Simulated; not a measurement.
# AlNH₄ (triplet): PBE, r2SCAN, PBE0, B3LYP, r2SCAN0 over vertical spin and charge gaps and displaced geometries, cc-pVDZ, part 2 of 3

Gaussian basis; cc-pVDZ, all electrons in the functionals.

### 15 r2SCAN, displaced geometry v2

Contents of in.yaml:

```yaml
crystal:
  periodic: [false, false, false]
  atoms:
    - {symbol: Al, position_ang: [0.055243, 0.003664, 0.717604]}
    - {symbol: N, position_ang: [-0.109632, 0.012038, -1.174174]}
    - {symbol: H, position_ang: [-0.033011, -1.751564, 0.394087]}
    - {symbol: H, position_ang: [0.050097, 1.655522, 0.412301]}
    - {symbol: H, position_ang: [-0.879296, -0.094789, -1.859072]}
    - {symbol: H, position_ang: [0.906904, -0.074526, -1.840106]}
basis:
  gaussian: {orbitals: cc-pVDZ}
magnetization: {spin_polarized: true, initial_magnetization: 2}
hamiltonian: {xc: {name: r2SCAN}}
output: {forces: true}
```

The run is started by

```sh
dft run in.yaml --threads 1 --pin off --events-out ev --progress --plain --max-ram 2393MiB
```

The log of the run:

```text
Functional definition: r2SCAN
  name "r2SCAN"
  cite "Furness, Kaplan, Ning, Perdew & Sun, J. Phys. Chem. Lett. 11, 8208 (2020) doi:10.1021/acs.jpclett.0c02405"
  cite "Furness, Kaplan, Ning, Perdew & Sun, J. Phys. Chem. Lett. 11, 9248 (2020) doi:10.1021/acs.jpclett.0c03077"
  parent r2scan
  parameter k0 = 0.174
  parameter k1 = 0.065
  parameter a1 = 4.9479
  exchange = r2scan_x(k0 = k0, k1 = k1, a1 = a1)
  correlation = r2scan_c
683 factors; their error is unknown
mean field evaluation 1: about -8140.9313 eV, gradient 3.3e1 eV
mean field evaluation 2: about -8109.0301 eV, gradient 6.9e1 eV
mean field evaluation 4: about -8145.8218 eV, gradient 4.5e0 eV
mean field evaluation 8: about -8145.9942 eV, gradient 7.7e-2 eV
mean field evaluation 16: about -8145.9681 eV, gradient 1.6e-3 eV
mean field evaluation 32: about -8145.9548 eV, gradient 4.5e-1 eV
mean field -8145.96812438 eV, -299.3588070353 hartree, gradient 9.9e-6 eV, S^2 2.017114; 3 other end points of the search recorded, 0 dependent functions left out
the calculation of the forces begins
reference -8145.96813799 eV, -299.3588075358 hartree; 13, 11 occupied and 39, 41 virtual orbitals, 683 factors
Total energy: -8145.96813799 eV, -299.3588075358 hartree
Atom 0 at     0.055243     0.003664     0.717604 Å, force     0.203238    -0.176597     0.726705 eV/Å
Atom 1 at    -0.109632     0.012038    -1.174174 Å, force     3.446808    -0.648944    -3.238755 eV/Å
Atom 2 at    -0.033011    -1.751564     0.394087 Å, force    -0.114636    -0.098722    -0.161722 eV/Å
Atom 3 at     0.050097     1.655522     0.412301 Å, force    -0.085516     0.587420     0.101050 eV/Å
Atom 4 at    -0.879296    -0.094789    -1.859072 Å, force     0.252323     0.025815     0.211167 eV/Å
Atom 5 at     0.906904    -0.074526    -1.840106 Å, force    -3.702217     0.311029     2.361555 eV/Å
Dipole moment:    -0.052641    -0.041924    -0.752104 e Å
```

Run time: 7 s. Hardware: 1 thread of Arm Neoverse V1, shared host.

From the report: ⟨S²⟩ of the determinant 2.017 (pure triplet: 2.00).

From charge 0, triplet: +12.6 kcal/mol.

### 16 PBE0, charge 0, triplet

Contents of in.yaml:

```yaml
crystal:
  periodic: [false, false, false]
  atoms:
    - {symbol: Al, position_ang: [0.000000, 0.000000, 0.718558]}
    - {symbol: N, position_ang: [0.000000, 0.000000, -1.184814]}
    - {symbol: H, position_ang: [0.000000, -1.731178, 0.391627]}
    - {symbol: H, position_ang: [0.000000, 1.731178, 0.391627]}
    - {symbol: H, position_ang: [-0.826335, 0.000000, -1.776862]}
    - {symbol: H, position_ang: [0.826335, 0.000000, -1.776862]}
basis:
  gaussian: {orbitals: cc-pVDZ}
magnetization: {spin_polarized: true, initial_magnetization: 2}
hamiltonian: {xc: {name: PBE0}}
output: {orbitals: {seedname: orbitals}}
```

The command is unchanged.

The log of the run (excerpt; [...] marks lines left out):

```text
Functional definition: PBE0
  name "PBE0"
  cite "Adamo & Barone, J. Chem. Phys. 110, 6158 (1999) doi:10.1063/1.478522"
  cite "Perdew, Burke & Ernzerhof, Phys. Rev. Lett. 77, 3865 (1996) doi:10.1103/PhysRevLett.77.3865"
  parent pbe
[...]
490 factors; integrals over basis functions are off by at most 1.1e-3 eV
[...]
mean field -8143.06628296 eV, -299.2521663303 hartree, gradient 1.2e-5 eV, S^2 2.013573; 1 other end points of the search recorded, 0 dependent functions left out
reference -8143.06630965 eV, -299.2521673111 hartree; 13, 11 occupied and 39, 41 virtual orbitals, 490 factors
Total energy: -8143.06630965 eV, -299.2521673111 hartree
```

It took 2.6 s on 1 thread of Arm Neoverse V1, shared host.

From the report: ⟨S²⟩ of the determinant 2.014 (pure triplet: 2.00).

### 17 PBE0, charge 0, singlet

Changes to in.yaml since step 16:

```diff
@@ -11,4 +11,4 @@
   gaussian: {orbitals: cc-pVDZ}
-magnetization: {spin_polarized: true, initial_magnetization: 2}
+magnetization: {spin_polarized: true, initial_magnetization: 0}
 hamiltonian: {xc: {name: PBE0}}
-output: {orbitals: {seedname: orbitals}}
+output: {forces: true, orbitals: {seedname: orbitals}}
```

Launched as before.

The log of the run (excerpt; [...] marks lines left out):

```text
Functional definition: PBE0
  name "PBE0"
  cite "Adamo & Barone, J. Chem. Phys. 110, 6158 (1999) doi:10.1063/1.478522"
  cite "Perdew, Burke & Ernzerhof, Phys. Rev. Lett. 77, 3865 (1996) doi:10.1103/PhysRevLett.77.3865"
  parent pbe
[...]
490 factors; integrals over basis functions are off by at most 1.1e-3 eV
[...]
Atom 2 at     0.000000    -1.731178     0.391627 Å, force    -0.000000     0.972272     2.021693 eV/Å
Atom 3 at     0.000000     1.731178     0.391627 Å, force     0.000000    -0.972272     2.021694 eV/Å
Atom 4 at    -0.826335     0.000000    -1.776862 Å, force     0.057371    -0.000000    -0.043897 eV/Å
Atom 5 at     0.826335     0.000000    -1.776862 Å, force    -0.057371    -0.000000    -0.043897 eV/Å
Dipole moment:     0.000000    -0.000000     0.356663 e Å
```

Wall time 8 s (1 thread of Arm Neoverse V1, shared host).

From the report: ⟨S²⟩ of the determinant 0.041 (pure singlet: 0.00).

From charge 0, triplet: -20.5 kcal/mol.

### 18 PBE0, charge 0, quintet

Changes to in.yaml since step 17:

```diff
@@ -11,3 +11,3 @@
   gaussian: {orbitals: cc-pVDZ}
-magnetization: {spin_polarized: true, initial_magnetization: 0}
+magnetization: {spin_polarized: true, initial_magnetization: 4}
 hamiltonian: {xc: {name: PBE0}}
```

The command is unchanged.

The log of the run:

```text
Functional definition: PBE0
  name "PBE0"
  cite "Adamo & Barone, J. Chem. Phys. 110, 6158 (1999) doi:10.1063/1.478522"
  cite "Perdew, Burke & Ernzerhof, Phys. Rev. Lett. 77, 3865 (1996) doi:10.1103/PhysRevLett.77.3865"
  parent pbe
  parameter a = 0.25
  parameter kappa = 0.804
  parameter beta = 0.06672455060314922
  exchange = (1 - a)*pbe_x(kappa = kappa, mu = beta*pi^2/3) + a*exact_x
  correlation = pbe_c(beta = beta)
490 factors; integrals over basis functions are off by at most 1.1e-3 eV
mean field evaluation 1: about -8136.5456 eV, gradient 2.5e1 eV
mean field evaluation 2: about -8131.2647 eV, gradient 3.9e1 eV
mean field evaluation 4: about -8139.1553 eV, gradient 9.0e-1 eV
mean field evaluation 8: about -8139.2779 eV, gradient 4.9e-2 eV
mean field evaluation 16: about -8139.2779 eV, gradient 1.1e-4 eV
mean field -8139.27792471 eV, -299.1129467323 hartree, gradient 1.5e-5 eV, S^2 6.011551; 1 other end points of the search recorded, 0 dependent functions left out
the calculation of the forces begins
reference -8139.27795492 eV, -299.1129478424 hartree; 14, 10 occupied and 38, 42 virtual orbitals, 490 factors
Total energy: -8139.27795492 eV, -299.1129478424 hartree
Atom 0 at     0.000000     0.000000     0.718558 Å, force     0.000000    -0.000000     1.152564 eV/Å
Atom 1 at     0.000000     0.000000    -1.184814 Å, force     0.000000     0.000000     0.224906 eV/Å
Atom 2 at     0.000000    -1.731178     0.391627 Å, force    -0.000000    -1.054716    -0.910025 eV/Å
Atom 3 at     0.000000     1.731178     0.391627 Å, force    -0.000000     1.054716    -0.910025 eV/Å
Atom 4 at    -0.826335     0.000000    -1.776862 Å, force    -0.344093     0.000000     0.221290 eV/Å
Atom 5 at     0.826335     0.000000    -1.776862 Å, force     0.344093     0.000000     0.221290 eV/Å
Dipole moment:     0.000000    -0.000000    -0.754908 e Å
```

Run time: 2.6 s. Hardware: 1 thread of Arm Neoverse V1, shared host.

From the report: ⟨S²⟩ of the determinant 6.012 (pure quintet: 6.00).

From charge 0, triplet: +87.4 kcal/mol.

### 19 PBE0, charge 1, doublet

Changes to in.yaml since step 18:

```diff
@@ -11,4 +11,5 @@
   gaussian: {orbitals: cc-pVDZ}
-magnetization: {spin_polarized: true, initial_magnetization: 4}
+total_charge: 1
+magnetization: {spin_polarized: true, initial_magnetization: 1}
 hamiltonian: {xc: {name: PBE0}}
-output: {forces: true, orbitals: {seedname: orbitals}}
+output: {orbitals: {seedname: orbitals}}
```

The command is unchanged.

The log of the run (excerpt; [...] marks lines left out):

```text
Functional definition: PBE0
  name "PBE0"
  cite "Adamo & Barone, J. Chem. Phys. 110, 6158 (1999) doi:10.1063/1.478522"
  cite "Perdew, Burke & Ernzerhof, Phys. Rev. Lett. 77, 3865 (1996) doi:10.1103/PhysRevLett.77.3865"
  parent pbe
[...]
490 factors; integrals over basis functions are off by at most 1.1e-3 eV
[...]
mean field -8137.02523652 eV, -299.0301619683 hartree, gradient 4.0e-5 eV, S^2 0.759296; 0 other end points of the search recorded, 0 dependent functions left out
reference -8137.02526396 eV, -299.0301629766 hartree; 12, 11 occupied and 40, 41 virtual orbitals, 490 factors
Total energy: -8137.02526396 eV, -299.0301629766 hartree
```

Wall time 2.1 s (1 thread of Arm Neoverse V1, shared host).

From the report: ⟨S²⟩ of the determinant 0.759 (pure doublet: 0.75).

From charge 0, triplet: +139.3 kcal/mol.

### 20 PBE0, charge 1, quartet

Changes to in.yaml since step 19:

```diff
@@ -12,3 +12,3 @@
 total_charge: 1
-magnetization: {spin_polarized: true, initial_magnetization: 1}
+magnetization: {spin_polarized: true, initial_magnetization: 3}
 hamiltonian: {xc: {name: PBE0}}
```

Launched as before.

The log of the run (excerpt; [...] marks lines left out):

```text
Functional definition: PBE0
  name "PBE0"
  cite "Adamo & Barone, J. Chem. Phys. 110, 6158 (1999) doi:10.1063/1.478522"
  cite "Perdew, Burke & Ernzerhof, Phys. Rev. Lett. 77, 3865 (1996) doi:10.1103/PhysRevLett.77.3865"
  parent pbe
[...]
490 factors; integrals over basis functions are off by at most 1.1e-3 eV
[...]
mean field -8133.39479167 eV, -298.8967455810 hartree, gradient 8.0e-6 eV, S^2 3.767133; 2 other end points of the search recorded, 0 dependent functions left out
reference -8133.39482061 eV, -298.8967466444 hartree; 13, 10 occupied and 39, 42 virtual orbitals, 490 factors
Total energy: -8133.39482061 eV, -298.8967466444 hartree
```

It took 2.4 s on 1 thread of Arm Neoverse V1, shared host.

From the report: ⟨S²⟩ of the determinant 3.767 (pure quartet: 3.75).

From charge 0, triplet: +223.0 kcal/mol.

### 21 PBE0, displaced geometry v1

Contents of in.yaml:

```yaml
crystal:
  periodic: [false, false, false]
  atoms:
    - {symbol: Al, position_ang: [0.003413, 0.004942, 0.726314]}
    - {symbol: N, position_ang: [0.002580, -0.011200, -1.188211]}
    - {symbol: H, position_ang: [0.050544, -1.683068, 0.345617]}
    - {symbol: H, position_ang: [-0.052233, 1.716474, 0.375420]}
    - {symbol: H, position_ang: [-0.920952, 0.001475, -1.844559]}
    - {symbol: H, position_ang: [0.795428, -0.011544, -1.807376]}
basis:
  gaussian: {orbitals: cc-pVDZ}
magnetization: {spin_polarized: true, initial_magnetization: 2}
hamiltonian: {xc: {name: PBE0}}
output: {forces: true, orbitals: {seedname: orbitals}}
```

The command is unchanged.

The log of the run:

```text
Functional definition: PBE0
  name "PBE0"
  cite "Adamo & Barone, J. Chem. Phys. 110, 6158 (1999) doi:10.1063/1.478522"
  cite "Perdew, Burke & Ernzerhof, Phys. Rev. Lett. 77, 3865 (1996) doi:10.1103/PhysRevLett.77.3865"
  parent pbe
  parameter a = 0.25
  parameter kappa = 0.804
  parameter beta = 0.06672455060314922
  exchange = (1 - a)*pbe_x(kappa = kappa, mu = beta*pi^2/3) + a*exact_x
  correlation = pbe_c(beta = beta)
489 factors; integrals over basis functions are off by at most 1.4e-3 eV
mean field evaluation 1: about -8138.6997 eV, gradient 3.0e1 eV
mean field evaluation 2: about -8132.8653 eV, gradient 4.5e1 eV
mean field evaluation 4: about -8142.7512 eV, gradient 1.6e0 eV
mean field evaluation 8: about -8142.8545 eV, gradient 1.6e-1 eV
mean field evaluation 16: about -8142.8548 eV, gradient 2.3e-4 eV
mean field -8142.85484988 eV, -299.2443963079 hartree, gradient 9.6e-6 eV, S^2 2.013140; 2 other end points of the search recorded, 0 dependent functions left out
the calculation of the forces begins
reference -8142.85487669 eV, -299.2443972931 hartree; 13, 11 occupied and 39, 41 virtual orbitals, 489 factors
Total energy: -8142.85487669 eV, -299.2443972931 hartree
Atom 0 at     0.003413     0.004942     0.726314 Å, force    -0.023756     0.138421     0.587576 eV/Å
Atom 1 at     0.002580    -0.011200    -1.188211 Å, force    -3.403216     0.145968    -1.924371 eV/Å
Atom 2 at     0.050544    -1.683068     0.345617 Å, force     0.007158    -0.339837     0.021412 eV/Å
Atom 3 at    -0.052233     1.716474     0.375420 Å, force    -0.004649     0.146782     0.019688 eV/Å
Atom 4 at    -0.920952     0.001475    -1.844559 Å, force     2.708479    -0.064290     1.917124 eV/Å
Atom 5 at     0.795428    -0.011544    -1.807376 Å, force     0.715983    -0.027045    -0.621430 eV/Å
Dipole moment:    -0.019590    -0.008683    -0.754901 e Å
```

Wall time 3 s (1 thread of Arm Neoverse V1, shared host).

From the report: ⟨S²⟩ of the determinant 2.013 (pure triplet: 2.00).

From charge 0, triplet: +4.9 kcal/mol.

Orbitals, density, ELF and potential are computed afterwards from the orbital file.

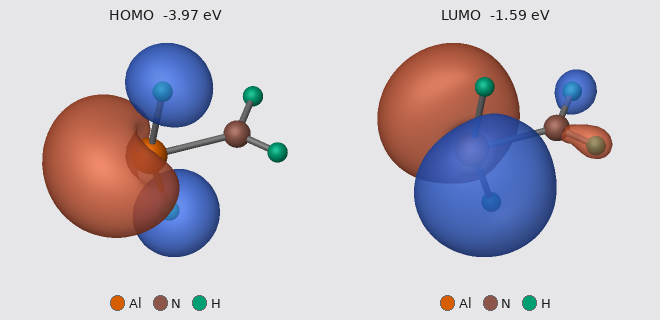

PBE0/cc-pVDZ orbitals (alpha spin) near the gap, drawn at the value that encloses 70 % of each; the two colours are the two signs.

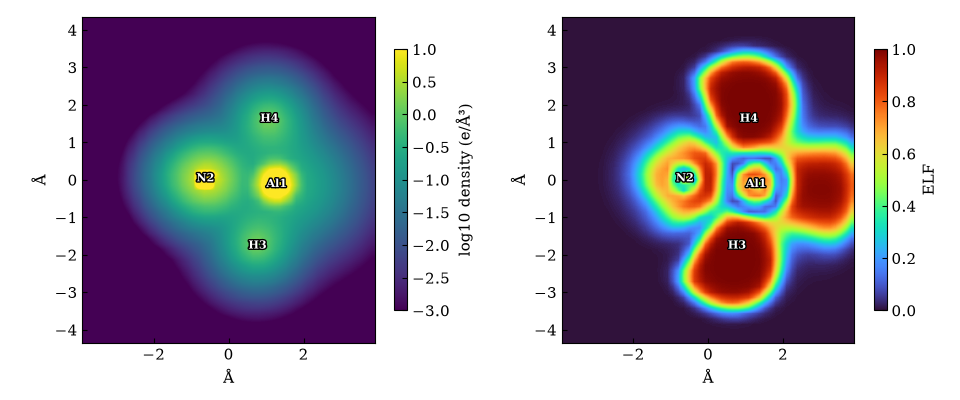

Density (left) and ELF (right) in a plane through or near 4 of the atoms.

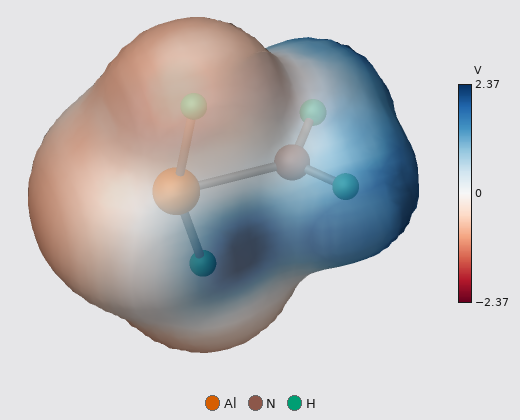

Electrostatic potential on the surface of density 0.002 e/bohr³; red is low, blue high. It runs from -0.93 to 2.37 V.

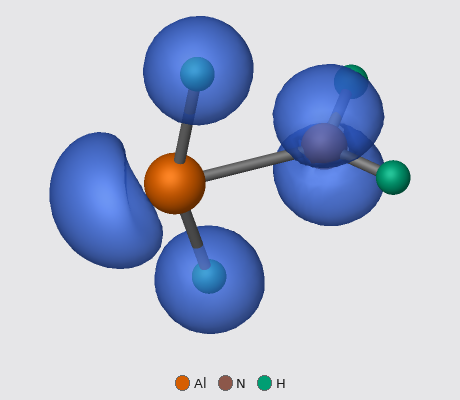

Spin density at ±0.07 e/Å³ (alpha excess blue, beta excess red).

### 22 PBE0, displaced geometry v2

Contents of in.yaml:

```yaml
crystal:
  periodic: [false, false, false]
  atoms:
    - {symbol: Al, position_ang: [0.055243, 0.003664, 0.717604]}
    - {symbol: N, position_ang: [-0.109632, 0.012038, -1.174174]}
    - {symbol: H, position_ang: [-0.033011, -1.751564, 0.394087]}
    - {symbol: H, position_ang: [0.050097, 1.655522, 0.412301]}
    - {symbol: H, position_ang: [-0.879296, -0.094789, -1.859072]}
    - {symbol: H, position_ang: [0.906904, -0.074526, -1.840106]}
basis:
  gaussian: {orbitals: cc-pVDZ}
magnetization: {spin_polarized: true, initial_magnetization: 2}
hamiltonian: {xc: {name: PBE0}}
output: {forces: true, orbitals: {seedname: orbitals}}
```

Same command.

The log of the run:

```text
Functional definition: PBE0
  name "PBE0"
  cite "Adamo & Barone, J. Chem. Phys. 110, 6158 (1999) doi:10.1063/1.478522"
  cite "Perdew, Burke & Ernzerhof, Phys. Rev. Lett. 77, 3865 (1996) doi:10.1103/PhysRevLett.77.3865"
  parent pbe
  parameter a = 0.25
  parameter kappa = 0.804
  parameter beta = 0.06672455060314922
  exchange = (1 - a)*pbe_x(kappa = kappa, mu = beta*pi^2/3) + a*exact_x
  correlation = pbe_c(beta = beta)
490 factors; integrals over basis functions are off by at most 1.2e-3 eV
mean field evaluation 1: about -8138.6625 eV, gradient 2.9e1 eV
mean field evaluation 2: about -8133.1329 eV, gradient 4.3e1 eV
mean field evaluation 4: about -8142.4048 eV, gradient 1.5e0 eV
mean field evaluation 8: about -8142.4986 eV, gradient 1.6e-1 eV
mean field evaluation 16: about -8142.4990 eV, gradient 4.1e-3 eV
mean field evaluation 32: about -8142.0259 eV, gradient 2.9e0 eV
mean field -8142.49904016 eV, -299.2313205417 hartree, gradient 2.6e-5 eV, S^2 2.014067; 2 other end points of the search recorded, 0 dependent functions left out
the calculation of the forces begins
reference -8142.49906754 eV, -299.2313215479 hartree; 13, 11 occupied and 39, 41 virtual orbitals, 490 factors
Total energy: -8142.49906754 eV, -299.2313215479 hartree
Atom 0 at     0.055243     0.003664     0.717604 Å, force     0.201242    -0.207346     0.880354 eV/Å
Atom 1 at    -0.109632     0.012038    -1.174174 Å, force     3.509629    -0.676438    -3.500366 eV/Å
Atom 2 at    -0.033011    -1.751564     0.394087 Å, force    -0.108843    -0.036476    -0.184070 eV/Å
Atom 3 at     0.050097     1.655522     0.412301 Å, force    -0.083330     0.557400     0.071487 eV/Å
Atom 4 at    -0.879296    -0.094789    -1.859072 Å, force     0.277170     0.038415     0.282430 eV/Å
Atom 5 at     0.906904    -0.074526    -1.840106 Å, force    -3.795869     0.324445     2.450165 eV/Å
Dipole moment:    -0.051333    -0.038012    -0.776776 e Å
```

Run time: 3.6 s. Hardware: 1 thread of Arm Neoverse V1, shared host.

From the report: ⟨S²⟩ of the determinant 2.014 (pure triplet: 2.00).

From charge 0, triplet: +13.1 kcal/mol.

### 23 B3LYP, charge 0, triplet

Contents of in.yaml:

```yaml
crystal:
  periodic: [false, false, false]
  atoms:
    - {symbol: Al, position_ang: [0.000000, 0.000000, 0.718558]}
    - {symbol: N, position_ang: [0.000000, 0.000000, -1.184814]}
    - {symbol: H, position_ang: [0.000000, -1.731178, 0.391627]}
    - {symbol: H, position_ang: [0.000000, 1.731178, 0.391627]}
    - {symbol: H, position_ang: [-0.826335, 0.000000, -1.776862]}
    - {symbol: H, position_ang: [0.826335, 0.000000, -1.776862]}
basis:
  gaussian: {orbitals: cc-pVDZ}
magnetization: {spin_polarized: true, initial_magnetization: 2}
hamiltonian: {xc: {name: B3LYP}}
```

Launched as before.

The log of the run (excerpt; [...] marks lines left out):

```text
Functional definition: B3LYP
  name "B3LYP"
  cite "Stephens, Devlin, Chabalowski & Frisch, J. Phys. Chem. 98, 11623 (1994) doi:10.1021/j100096a001"
  cite "Becke, Phys. Rev. A 38, 3098 (1988) doi:10.1103/PhysRevA.38.3098"
  cite "Lee, Yang & Parr, Phys. Rev. B 37, 785 (1988) doi:10.1103/PhysRevB.37.785"
  cite "Vosko, Wilk & Nusair, Can. J. Phys. 58, 1200 (1980) doi:10.1139/p80-159"
[...]
490 factors; integrals over basis functions are off by at most 1.1e-3 eV
[...]
mean field -8148.74499160 eV, -299.4608550237 hartree, gradient 4.1e-5 eV, S^2 2.011864; 1 other end points of the search recorded, 0 dependent functions left out
reference -8148.74520994 eV, -299.4608630474 hartree; 13, 11 occupied and 39, 41 virtual orbitals, 490 factors
Total energy: -8148.74520994 eV, -299.4608630474 hartree
```

It took 2.1 s on 1 thread of Arm Neoverse V1, shared host.

From the report: ⟨S²⟩ of the determinant 2.012 (pure triplet: 2.00).

### 24 B3LYP, charge 0, singlet

Changes to in.yaml since step 23:

```diff
@@ -11,3 +11,3 @@
   gaussian: {orbitals: cc-pVDZ}
-magnetization: {spin_polarized: true, initial_magnetization: 2}
+magnetization: {spin_polarized: true, initial_magnetization: 0}
 hamiltonian: {xc: {name: B3LYP}}
```

The command is unchanged.

The log of the run (excerpt; [...] marks lines left out):

```text
Functional definition: B3LYP
  name "B3LYP"
  cite "Stephens, Devlin, Chabalowski & Frisch, J. Phys. Chem. 98, 11623 (1994) doi:10.1021/j100096a001"
  cite "Becke, Phys. Rev. A 38, 3098 (1988) doi:10.1103/PhysRevA.38.3098"
  cite "Lee, Yang & Parr, Phys. Rev. B 37, 785 (1988) doi:10.1103/PhysRevB.37.785"
  cite "Vosko, Wilk & Nusair, Can. J. Phys. 58, 1200 (1980) doi:10.1139/p80-159"
[...]
490 factors; integrals over basis functions are off by at most 1.1e-3 eV
[...]
mean field -8149.61874995 eV, -299.4929650507 hartree, gradient 2.1e-5 eV, S^2 0.117441; 9 other end points of the search recorded, 0 dependent functions left out
reference -8149.61897467 eV, -299.4929733090 hartree; 12, 12 occupied and 40, 40 virtual orbitals, 490 factors
Total energy: -8149.61897467 eV, -299.4929733090 hartree
```

Wall time 8.5 s (1 thread of Arm Neoverse V1, shared host).

From the report: ⟨S²⟩ of the determinant 0.117 (pure singlet: 0.00).

From charge 0, triplet: -20.1 kcal/mol.

### 25 B3LYP, charge 0, quintet

Changes to in.yaml since step 24:

```diff
@@ -11,3 +11,3 @@
   gaussian: {orbitals: cc-pVDZ}
-magnetization: {spin_polarized: true, initial_magnetization: 0}
+magnetization: {spin_polarized: true, initial_magnetization: 4}
 hamiltonian: {xc: {name: B3LYP}}
```

Launched as before.

The log of the run (excerpt; [...] marks lines left out):

```text
Functional definition: B3LYP
  name "B3LYP"
  cite "Stephens, Devlin, Chabalowski & Frisch, J. Phys. Chem. 98, 11623 (1994) doi:10.1021/j100096a001"
  cite "Becke, Phys. Rev. A 38, 3098 (1988) doi:10.1103/PhysRevA.38.3098"
  cite "Lee, Yang & Parr, Phys. Rev. B 37, 785 (1988) doi:10.1103/PhysRevB.37.785"
  cite "Vosko, Wilk & Nusair, Can. J. Phys. 58, 1200 (1980) doi:10.1139/p80-159"
[...]
490 factors; integrals over basis functions are off by at most 1.1e-3 eV
[...]
mean field -8144.70190666 eV, -299.3122743926 hartree, gradient 1.8e-5 eV, S^2 6.011103; 1 other end points of the search recorded, 0 dependent functions left out
reference -8144.70213005 eV, -299.3122826019 hartree; 14, 10 occupied and 38, 42 virtual orbitals, 490 factors
Total energy: -8144.70213005 eV, -299.3122826019 hartree
```

Wall time 2.1 s (1 thread of Arm Neoverse V1, shared host).

From the report: ⟨S²⟩ of the determinant 6.011 (pure quintet: 6.00).

From charge 0, triplet: +93.2 kcal/mol.

### 26 B3LYP, charge 1, doublet

Changes to in.yaml since step 25:

```diff
@@ -11,3 +11,4 @@
   gaussian: {orbitals: cc-pVDZ}
-magnetization: {spin_polarized: true, initial_magnetization: 4}
+total_charge: 1
+magnetization: {spin_polarized: true, initial_magnetization: 1}
 hamiltonian: {xc: {name: B3LYP}}
```

The command is unchanged.

The log of the run (excerpt; [...] marks lines left out):

```text
Functional definition: B3LYP
  name "B3LYP"
  cite "Stephens, Devlin, Chabalowski & Frisch, J. Phys. Chem. 98, 11623 (1994) doi:10.1021/j100096a001"
  cite "Becke, Phys. Rev. A 38, 3098 (1988) doi:10.1103/PhysRevA.38.3098"
  cite "Lee, Yang & Parr, Phys. Rev. B 37, 785 (1988) doi:10.1103/PhysRevB.37.785"
  cite "Vosko, Wilk & Nusair, Can. J. Phys. 58, 1200 (1980) doi:10.1139/p80-159"
[...]
490 factors; integrals over basis functions are off by at most 1.1e-3 eV
[...]
mean field -8142.65797124 eV, -299.2371611512 hartree, gradient 1.3e-5 eV, S^2 0.758939; 0 other end points of the search recorded, 0 dependent functions left out
reference -8142.65818951 eV, -299.2371691725 hartree; 12, 11 occupied and 40, 41 virtual orbitals, 490 factors
Total energy: -8142.65818951 eV, -299.2371691725 hartree
```

Wall time 2.1 s (1 thread of Arm Neoverse V1, shared host).

From the report: ⟨S²⟩ of the determinant 0.759 (pure doublet: 0.75).

From charge 0, triplet: +140.4 kcal/mol.

(Continued in part 3 of 3.)
